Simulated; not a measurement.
# Cl_O in La₂O₃: formation energy and charge states

Cl on an O site (Cl_O) in La₂O₃ (P3̄m1), in a supercell of 90 atoms. The total energies were computed with PBEsol. Formation energies are given with chemical potentials of the pure elements. For O that is the O-rich limit. Other conditions shift all charge states alike, by an amount that depends on the compounds of Cl too. The solid line is the lowest formation energy, dotted lines continue each charge state, and the slope is the charge.

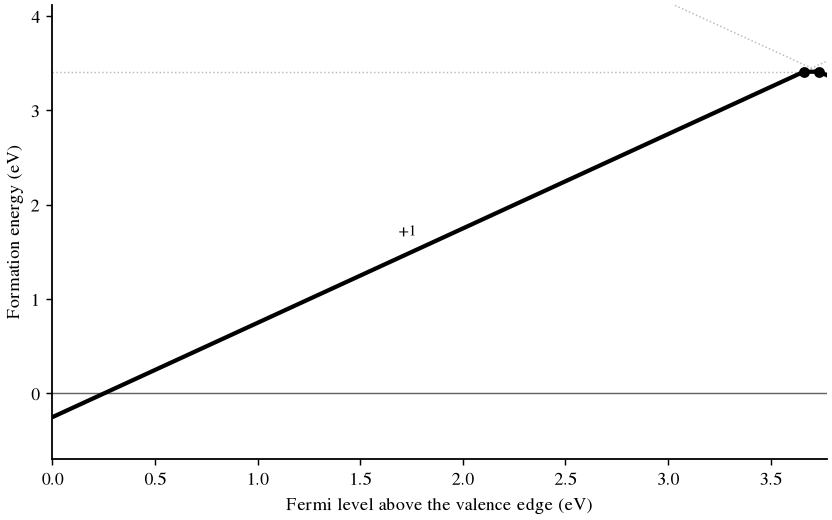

From the valence edge to the conduction edge the lowest charge state goes +1 → 0 → −1. The transition levels are ε(+1/0) = 3.66 eV and ε(0/−1) = 3.74 eV, counted from the valence edge. ε(+1/0) and ε(0/−1) lie so close to a band edge that a cell of 90 atoms can't tell them from shallow levels. The range of 0 is narrower than the shift that the finite-size corrections give these levels, so it is uncertain. The formation energy is negative below about 0.2 eV; the crystal would take up the defect until the Fermi level leaves that range.

| charge state | formation energy at the valence edge (eV) | at the conduction edge (eV) |
| --- | --- | --- |
| +1 | −0.25 | 3.52 |
| 0 | 3.41 | 3.41 |
| −1 | 7.15 | 3.37 |

Charge states from +1 to −1 were run. Charged states carry corrections for the periodic images and the potential's zero, of up to 0.19 eV. PBEsol gives a gap of 3.77 eV, probably less than the measured one, and it can misplace deep levels by an eV or more. The chemical potential of Cl is that of the pure element; where a compound with the host's elements holds it more firmly, the true limit is lower, which raises all these energies alike and leaves the levels alone.

Measured cost of this study's runs, whether or not they are used above, all on 4 threads of Arm Neoverse V1, shared host:

| run | level | formula | atoms | charge | k-mesh | cutoff | runs | wall time |
| --- | --- | --- | --- | --- | --- | --- | --- | --- |
| relaxation of atoms | PBEsol | La36ClO53 | 90 | -1 | 1×1×1 | 420 eV | 1 | 5.9 min |
| relaxation of atoms | PBEsol, spin-polarised | La36ClO53 | 90 | 0 | 1×1×1 | 420 eV | 1 | 13 min |
| relaxation of atoms | PBEsol | La36ClO53 | 90 | +1 | 1×1×1 | 420 eV | 1 | 4.6 min |
| relaxation of atoms | PBEsol, spin-polarised | La36ClO53 | 90 | -1 | 1×1×1 | 420 eV | 1 | 33 min |
| relaxation of atoms | PBEsol | La2O3 | 90 | 0 | 1×1×1 | 420 eV | 1 | 58 s |
| SCF and bands | PBEsol | La2O3 | 5 | 0 | 8×8×5 | 420 eV | 2 | 4.8 to 4.9 s each |
| SCF, from a saved state | PBEsol | La36ClO53 | 90 | -1 | 2×2×2 | 420 eV | 1 | 7.5 min |
| SCF, from a saved state | PBEsol, spin-polarised | La36ClO53 | 90 | 0 | 2×2×2 | 420 eV | 3 | 14 min each |
| SCF and fields at the nuclei, from a saved state | PBEsol, spin-polarised | La36ClO53 | 90 | 0 | 2×2×2 | 420 eV | 1 | 13 min |
| SCF, from a saved state | PBEsol | La36ClO53 | 90 | +1 | 2×2×2 | 420 eV | 1 | 7.3 min |
| SCF and fields at the nuclei, from a saved state | PBEsol, spin-polarised | La36ClO53 | 90 | -1 | 2×2×2 | 420 eV | 1 | 13 min |
| SCF | PBEsol | La2O3 | 90 | 0 | 2×2×2 | 420 eV | 1 | 2.4 min |
| place-levels (post-processing) | PBEsol | La36ClO53 | 90 | 0 | – | – | 1 | 0.65 s |

Each time is that of one step. Some steps read the files of earlier runs, which need not all be listed here.
